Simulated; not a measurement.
# Run report: IrPt, single-point calculation

System: IrPt (2 atoms in the cell).
Method: DFT r2SCAN, scalar-relativistic, plane waves, PAW, no spin polarisation.

The structure derives from a Materials Project entry.

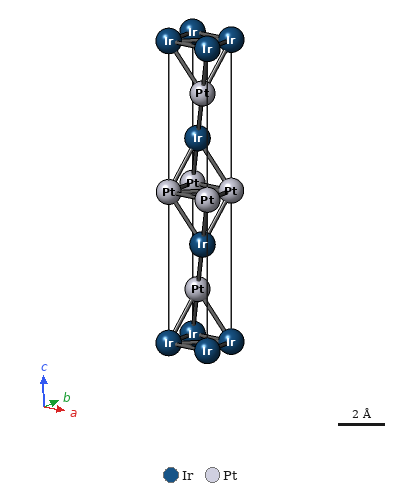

*The structure (ball-and-stick view of the cell 3 times as large as that of the calculation, set on its symmetry axes, seen slightly off an axis). An atom can appear more than once, as a periodic image.*

**Input**
```yaml
crystal:
  lattice:
    - [1.3924249063, 0.8039168945, 4.4996969377]
    - [-1.3924249063, 0.8039168945, 4.4996969377]
    - [0.0, -1.6078337891, 4.4996969377]
  atoms:
    - { symbol: Ir, position: [0.0, 0.0, 0.0] }
    - { symbol: Pt, position: [0.5, 0.5, 0.5] }
basis:
  ecutwfc: 500
  ecutrho_ratio: 4
kpoints:
  mp_grid: { grid: [14, 14, 14] }
hamiltonian:
  xc: r2scan
scf:
  occupations: { method: gaussian, width: 0.05 }
output:
  forces: true
  stress: true
  eigenvalues: true
```

Launch command:
```bash
dft run input.yaml --threads 4 --pin off --max-ram 9216MiB --backend cpu --events-out ev --progress --plain --runs-dir out
```

**What the program printed**
```
basis.fft_grid_basis auto: the FFT boxes are laid along the combinations [[1, 0, -1], [0, 1, -1], [0, 0, 1]] of the cell's own vectors, 2.785, 2.785 and 4.778 Å long. The dense box has 24×24×36 points. Along the cell's own vectors, as sized, it would have 36×36×36, 2.25 times as many. Of the 12 symmetry operations that the crystal satisfies within crystal.symmetry.tolerance (time reversal apart; of a slab, those that keep its plane) the dense box along the cell's own vectors carries 12, and the one as laid loses 8 of those. basis.fft_grid_basis: typed keeps the cell's own vectors: state it where this run's energies or levels are differenced outside the engine with another run's, or held beside a run that keeps those vectors.
Engine: dft, aarch64-unknown-linux-gnu
Pseudopotentials: kind: paw
Pseudopotential: Ir, paw, valence charge 17, recommended cutoff 500 eV (meta_gga), Ir.paw
Pseudopotential: Pt, paw, valence charge 18, recommended cutoff 500 eV (meta_gga), Pt.paw
Functional definition: r2SCAN
  parameter k0 = 0.174
  parameter k1 = 0.065
  parameter a1 = 4.9479
  exchange = r2scan_x(k0 = k0, k1 = k1, a1 = a1)
  correlation = r2scan_c
Crystal: 2 atoms, lattice volume = 30.222 Å³
Basis set: ecut = 500 eV, 761 PW (Γ), FFT grids on a1−a3, a2−a3, a3, exchange–correlation on 96×96×144 points (64 copies of the dense FFT grid, shifted against one another)
Bands: 22, of which v1, the nominal top of the filled ones, is band 18 counted from 1 (17 counted from 0)
Symmetry: 12 space group operations
Space group: R-3m (ITA 166), of the structure as read, at distance tolerance 3.1e-5 Å
k-points: 288 of 2744
Non-local potential: Ir, projectors of the file, l = 0: 3, l = 1: 2, l = 2: 2, l = 3: 1
Non-local potential: Pt, projectors of the file, l = 0: 3, l = 1: 2, l = 2: 2, l = 3: 1
PAW form: soft (Blöchl's): semilocal exchange-correlation on the pseudo side does not see the compensation charge
PAW frozen core: Ir, regenerated for the run's functional (the file was generated under x = pbe(κ = 0.804, μ = 0.2195149727645171), c = pbe(β = 0.06672455060314922))
PAW frozen core: Pt, regenerated for the run's functional (the file was generated under x = pbe(κ = 0.804, μ = 0.2195149727645171), c = pbe(β = 0.06672455060314922))
PAW one-centre angular grid: Ir, 590 points (default); XC on 160 Gauss nodes
PAW one-centre angular grid: Pt, 590 points (default); XC on 160 Gauss nodes
Initial density: superposition of atomic densities (neutral atoms: chi_scale 0, normalization atom), corrected by the library's trained network
Initial wavefunctions: pseudopotential atomic-orbital guess
Functional: x = r2scan, c = r2scan; τ floored in thin density (d = 2e-4 eV/Å³)
SCF iter   1: F=—  HF=-24485.272902 eV  |F-HF|=—  |Δ(HF+E_count)|=         —  Δρ=1.40e-2  dr2=5.90e-2  dr2_τ=3.98e-2  ethr=1.77e-3  ⟨swp⟩=5.6  Hψ=26114  notcnv=0
preconditioner: auto → Kerker (q_TF=auto, 2.796 Å⁻¹)  [metal: Δε(μ)=0.007 eV  Ē_g=9.647 eV  σ=0.050 eV  W_gap=0.07  n_scr=16 (ndim 8)  ℏωp=29.4 eV  f_vac=0.000  D(μ)=2.95/eV (n_scr^D=36)]
SCF iter   2: F=—  HF=-24485.301095 eV  |F-HF|=—  |Δ(HF+E_count)|=   2.82e-2  Δρ=7.92e-3  dr2=1.31e-2  dr2_τ=4.35e-3  ethr=1.69e-4  ⟨swp⟩=2.5  Hψ=11670  notcnv=0  defer=121
SCF iter   3: F=—  HF=-24485.301288 eV  |F-HF|=—  |Δ(HF+E_count)|=   1.92e-4  Δρ=3.98e-3  dr2=3.64e-3  dr2_τ=7.54e-4  ethr=3.74e-5  ⟨swp⟩=1.2  Hψ=6557  notcnv=0  defer=121
SCF iter   4: F=—  HF=-24485.301682 eV  |F-HF|=—  |Δ(HF+E_count)|=   3.94e-4  Δρ=8.74e-4  dr2=1.25e-4  dr2_τ=1.82e-5  ethr=1.04e-5  ⟨swp⟩=2.3  Hψ=8455  notcnv=0  defer=121
SCF iter   5: F=—  HF=-24485.301800 eV  |F-HF|=—  |Δ(HF+E_count)|=   1.19e-4  Δρ=2.73e-4  dr2=1.82e-5  dr2_τ=1.17e-6  ethr=3.56e-7  ⟨swp⟩=2.3  Hψ=9511  notcnv=0  defer=121
SCF iter   6: F=—  HF=-24485.301833 eV  |F-HF|=—  |Δ(HF+E_count)|=   3.26e-5  Δρ=8.21e-5  dr2=1.39e-6  dr2_τ=1.44e-7  ethr=5.20e-8  ⟨swp⟩=2.0  Hψ=8987  notcnv=0  defer=121
SCF iter   7: F=—  HF=-24485.301835 eV  |F-HF|=—  |Δ(HF+E_count)|=   2.07e-6  Δρ=1.76e-5  dr2=1.59e-7  dr2_τ=1.08e-8  ethr=3.96e-9  ⟨swp⟩=2.0  Hψ=8940  notcnv=0  defer=121
SCF iter   8: F=-24485.301835 eV  HF=-24485.301835 eV  |F-HF|=8.77e-9  |Δ(HF+E_count)|=   4.30e-8  Δρ=4.95e-6  dr2=1.49e-8  dr2_τ=6.31e-10  ethr=2.86e-10  ⟨swp⟩=6.1  Hψ=23634  notcnv=0
SCF 1 converged in 8 iterations: F = -24485.301835 eV  dr2 = 1.49e-8
  greatest PAW one-centre occupation: 1.000 electrons in one spin orbital (limit 2), on the Pt atom at site 1 (counted from 0), in its partial waves of l = 0
SCF converged after 8 iterations
Free energy (F): -24485.301835 eV
Harris-Foulkes:  -24485.301835 eV  (|F-HF|=8.77e-9)
Internal energy: -24485.297943 eV  (E = F + TS)
E sigma→0 (E₀):  -24485.299889 eV
Entropy (-TS):   -0.003892 eV (-1.946 meV/atom)
Fermi energy:    23.328146 eV
--- Per-component energies (eV) ---
  E_band       = -278.938202
  E_kinetic    = 1259.347804
  E_local      = -2615.040117  (includes V_loc(G=0)·N_el)
  E_nonlocal   = 275.611210
  E_hartree    = 982.981183
  E_xc         = -504.839665
  E_vxc        = -670.045248  (∫ρ·V_xc dr)
  E_paw        = -18729.301785  (= ΣΔE_a)
  E_vpaw       = -537.023423  (= ΣTr[D̂ρ^β])
  E_aug_tail   = 0.000128  (compensation charges beyond the density's cutoff)
  E_vtau       = 42.247078  (kinetic-family band-sum trace: ∫τ·v_τ [+ j·A + Jᵃ·Aᵃ] dr)
  E_ewald      = -5153.508312
  E_core_change = -0.548388  (= ΣΔE_core)
  E_smearing   = -0.003892  (= −TS)
  E_closure    = 0.000000  (closes the sum)
  Σ components = -24485.301835   (vs F -24485.301835, Δ=0.00e0)
--- Forces (eV/Å), atoms counted from 1 ---
  atom   1  Ir     0.00000000     0.00000000    -0.00000000
  atom   2  Pt    -0.00000000    -0.00000000    -0.00000000
  max |Σ_I F_I| component: 5.05e-29 eV/Å
--- Stress (GPa, compression-positive) ---
       -7.466274       0.000000       0.000000
        0.000000      -7.466274       0.000000
        0.000000       0.000000      -8.346315
  P = ⅓ Tr σ = -7.7596 GPa (-77.596 kbar)
--- Band table (eV; the first three rows and the last of 288) ---
  k-point 0: bands = ["-77.5253", "-71.1613", "-31.2740", "-30.9044", "-30.9044", "-27.3897", "-27.1604", "-27.1604", "12.6557", "15.6732", "19.2086", "19.2086", "19.5853", "19.5853", "19.5957", "21.8003", "21.8003", "22.9719", "23.8392", "23.8392", "30.0511", "37.7720"]
  k-point 1: bands = ["-77.5241", "-71.1596", "-31.2707", "-30.9230", "-30.9090", "-27.3878", "-27.1855", "-27.1665", "12.8543", "15.8457", "19.0945", "19.3340", "19.4464", "19.6803", "19.6827", "21.6294", "21.8426", "22.0585", "23.7622", "24.9597", "30.0199", "38.1089"]
  k-point 2: bands = ["-77.5209", "-71.1547", "-31.2613", "-30.9750", "-30.9217", "-27.3825", "-27.2555", "-27.1835", "13.4277", "16.3244", "18.7969", "19.0899", "19.6727", "19.9091", "19.9614", "20.8523", "21.4513", "21.9978", "23.5509", "26.4186", "30.0620", "38.7693"]
  k-point 287: bands = ["-77.5252", "-71.1614", "-31.2547", "-30.9040", "-30.9040", "-27.4185", "-27.1612", "-27.1612", "14.8252", "14.8958", "18.8082", "19.4395", "19.5690", "19.5690", "20.2907", "20.2907", "21.4296", "21.4296", "22.5162", "22.5162", "37.2511", "37.7590"]
```

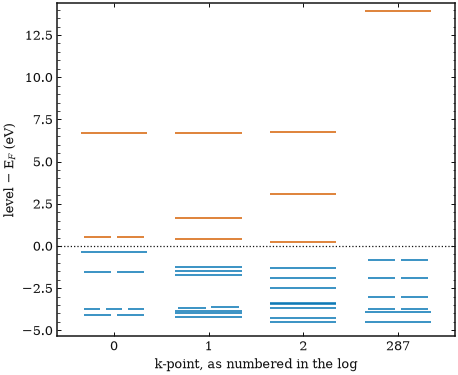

*Kohn–Sham levels near the Fermi level (dotted) at the few k-points that the log prints; levels within 0.02 eV of each other stand side by side.*

The system is metallic on the full mesh.

**Key numbers**

```json
{"quantity": "outcome", "value": "converged"}
{"quantity": "space group (tolerance 0.01 Å)", "value": "R-3m (166)"}
{"quantity": "electrons treated", "value": "35"}
{"quantity": "free energy", "value": "−24485.3018 eV"}
{"quantity": "Fermi energy", "value": "23.328 eV"}
{"quantity": "gap on the k-point mesh", "value": "none (metallic)"}
{"quantity": "pressure", "value": "−7.76 GPa"}
{"quantity": "largest force (length of the vector)", "value": "under 0.001 eV/Å"}
{"quantity": "hardware", "value": "4 threads of Arm Neoverse V1, 112 GiB of memory available, shared host"}
{"quantity": "wall time", "value": "7.8 s (CPU time 25 s)"}
{"quantity": "peak memory", "value": "0.57 GiB"}
```

Spin–orbit coupling is left out, which matters for Ir and Pt. The cell is under a tension of 7.8 GPa at this level, so it is not at its equilibrium volume.
